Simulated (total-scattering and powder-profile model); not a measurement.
# Reading crystallite size from peak widths: MgCu₂O₃

MgCu₂O₃ (space group Pmmn, No. 59), a = 4.000 Å, b = 9.350 Å and c = 3.190 Å. The lines were simulated for Cu Kα₁ radiation with everything equal but the crystallites: large ones, ones of 12 nm and 8 nm, and ones with a microstrain of 0.2 %. The left panel shows the shape that the simulation gives one line, without its neighbours; the right one shows the widths of all lines.

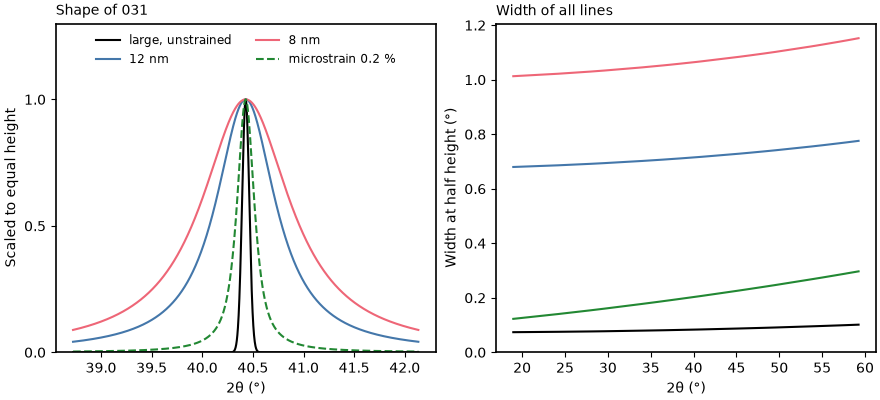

(031) at 40.4° is 0.084° wide for large, unstrained crystallites, which is the instrument's share, and 1.066° for crystallites of 8 nm. Scherrer's formula D = 0.9λ/(β cos θ), with the difference of 0.982° as β, gives 8.6 nm, close to the 8 nm put in. Microstrain, a spread of the lattice constants, broadens lines by 4ε tan θ and so acts most at high angles (0.123° to 0.297° wide over this range at 0.2 %), while the size broadens them by 1/cos θ, nearly evenly at low angles. That difference tells the two apart.
